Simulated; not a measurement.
**Geometry relaxation, with input and output: HBr**

HBr, computed with RKS PBE0-D4/def2-TZVP.

Figures and captions count atoms from 1; the log counts them from 0 in places.

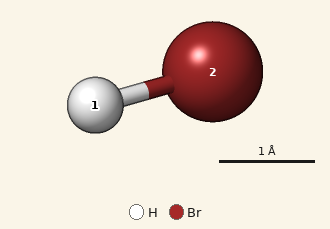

Figure 1. The structure as given in the input (ball-and-stick view, seen at a tilt; atoms are numbered from 1 in the order of the input).

Results in brief

| quantity | value |
| --- | --- |
| outcome | converged |
| total energy | −70054.5783 eV |
| mean-field energy | −70054.5728 eV |
| dispersion energy | −0.0055 eV |
| SCF solution under orbital rotations | stable |
| largest force (length of the vector) at the end | under 0.001 eV/Å |
| dipole moment | 0.95 D |
| hardware | 8 threads of Intel Xeon, 31 GiB of memory available, shared host |
| wall time | 0.55 s (CPU time 2.3 s) |
| peak memory | 0.51 GiB |

The input
```yaml
crystal:
  periodic: [false, false, false]
  atoms:
    - {symbol: H, position_ang: [1.406140, 1.056853, 1.758852]}
    - {symbol: Br, position_ang: [0.519428, -0.044425, 1.929984]}
basis:
  gaussian: {orbitals: def2-TZVP}
hamiltonian: {xc: pbe0, dispersion: d4}
relax: {f_tol: 0.005, max_steps: 200}
```

Run as:
```bash
dft run in.yaml --threads 8 --pin off --events-out ev --progress --plain --max-ram 19148MiB
```

The program's output
```
Functional definition: PBE0
  name "PBE0"
  cite "Adamo & Barone, J. Chem. Phys. 110, 6158 (1999) doi:10.1063/1.478522"
  cite "Perdew, Burke & Ernzerhof, Phys. Rev. Lett. 77, 3865 (1996) doi:10.1103/PhysRevLett.77.3865"
  parent pbe
  parameter a = 0.25
  parameter kappa = 0.804
  parameter beta = 0.06672455060314922
  exchange = (1 - a)*pbe_x(kappa = kappa, mu = beta*pi^2/3) + a*exact_x
  correlation = pbe_c(beta = beta)
457 factors; their error is unknown
mean field evaluation 1: about -70054.0300 eV, gradient 6.5e0 eV
mean field evaluation 2: about -70054.0958 eV, gradient 3.6e0 eV
mean field evaluation 4: about -70054.1321 eV, gradient 7.0e-2 eV
mean field evaluation 8: about -70054.5726 eV, gradient 7.0e-3 eV
mean field -70054.57260792 eV, -2574.4580586464 hartree, gradient 2.1e-5 eV, S^2 0.000000; 0 other end points of the search recorded, 0 dependent functions left out
the calculation of the forces begins
reference -70054.57262521 eV, -2574.4580592815 hartree; 18, 18 occupied and 36, 36 virtual orbitals, 457 factors
relax step   1: F+E_penalty+E_count = -70054.57812846 eV  Δ(F+E_penalty+E_count) = +0.000e0 eV  max|allowed force component| = 7.296e-2 eV/Å  Δτ_max = 0.0000 Å  (23 SCF iters, accepted)
these checks for a lower state are left out or cut short: starts, cluster_reference, orbital_swaps, neighbouring_geometries, increment
457 factors; their error is unknown
mean field evaluation 16: about -70054.1322 eV, gradient 1.4e-4 eV
mean field -70054.57277644 eV, -2574.4580648391 hartree, gradient 9.2e-6 eV, S^2 0.000000; 0 other end points of the search recorded, 0 dependent functions left out
the calculation of the forces begins
reference -70054.57279371 eV, -2574.4580654740 hartree; 18, 18 occupied and 36, 36 virtual orbitals, 457 factors
relax step   2: F+E_penalty+E_count = -70054.57829597 eV  Δ(F+E_penalty+E_count) = -1.675e-4 eV  max|allowed force component| = 1.308e-2 eV/Å  Δτ_max = 0.0015 Å  (29 SCF iters, accepted)
these checks for a lower state are left out or cut short: starts, cluster_reference, orbital_swaps, neighbouring_geometries, increment
457 factors; their error is unknown
mean field -70054.57278216 eV, -2574.4580650494 hartree, gradient 9.1e-6 eV, S^2 0.000000; 0 other end points of the search recorded, 0 dependent functions left out
the calculation of the forces begins
reference -70054.57279944 eV, -2574.4580656843 hartree; 18, 18 occupied and 36, 36 virtual orbitals, 457 factors
relax step   3: F+E_penalty+E_count = -70054.57830148 eV  Δ(F+E_penalty+E_count) = -5.507e-6 eV  max|allowed force component| = 4.146e-5 eV/Å  Δτ_max = 0.0003 Å  (30 SCF iters, accepted)
457 factors; their error is unknown
mean field evaluation 32: about -70054.1322 eV, gradient 1.2e-4 eV
```

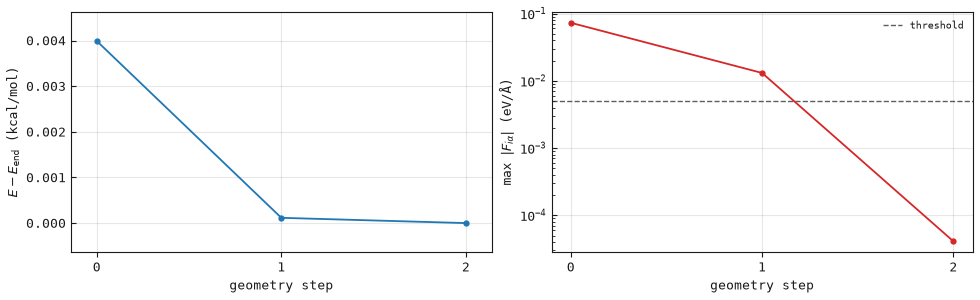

Figure 2. Progress of the relaxation, step by step (the first geometry is step 0 here and step 1 in the log). The energy falls by next to nothing (0.0 kcal/mol) in 2 geometry steps. Largest force component: 0.073 eV/Å at the start, under 0.0001 eV/Å at the end. The atoms keep their places after the best rigid fit (all moves are under 0.005 Å).

```
mean field -70054.57278216 eV, -2574.4580650494 hartree, gradient 9.1e-6 eV, S^2 0.000000; 1 other end points of the search recorded, 0 dependent functions left out
the calculation of the forces begins
reference -70054.57279944 eV, -2574.4580656843 hartree; 18, 18 occupied and 36, 36 virtual orbitals, 457 factors
Total energy: -70054.57831875 eV, -2574.4582685156 hartree
Atom 0 at     1.405001     1.055439     1.759072 Å, force     0.000033     0.000041    -0.000006 eV/Å
Atom 1 at     0.520567    -0.043011     1.929764 Å, force    -0.000033    -0.000041     0.000006 eV/Å
Dipole moment:     0.123486     0.153367    -0.023832 e Å
```

Trajectory as extended XYZ (Å, eV, eV/Å), 3 frames, from step=1 to step=3
```
2
Properties=species:S:1:pos:R:3:forces:R:3 step=1 energy=-70054.57813
H     1.4061    1.0569    1.7589   -0.0587  -0.0730   0.0113
Br    0.5194   -0.0444    1.9300    0.0587   0.0730  -0.0113
2
Properties=species:S:1:pos:R:3:forces:R:3 step=2 energy=-70054.57830
H     1.4052    1.0557    1.7590   -0.0105  -0.0131   0.0020
Br    0.5204   -0.0433    1.9298    0.0105   0.0131  -0.0020
2
Properties=species:S:1:pos:R:3:forces:R:3 step=3 energy=-70054.57830
H     1.4050    1.0554    1.7591    0.0000   0.0000   0.0000
Br    0.5206   -0.0430    1.9298    0.0000   0.0000   0.0000
```
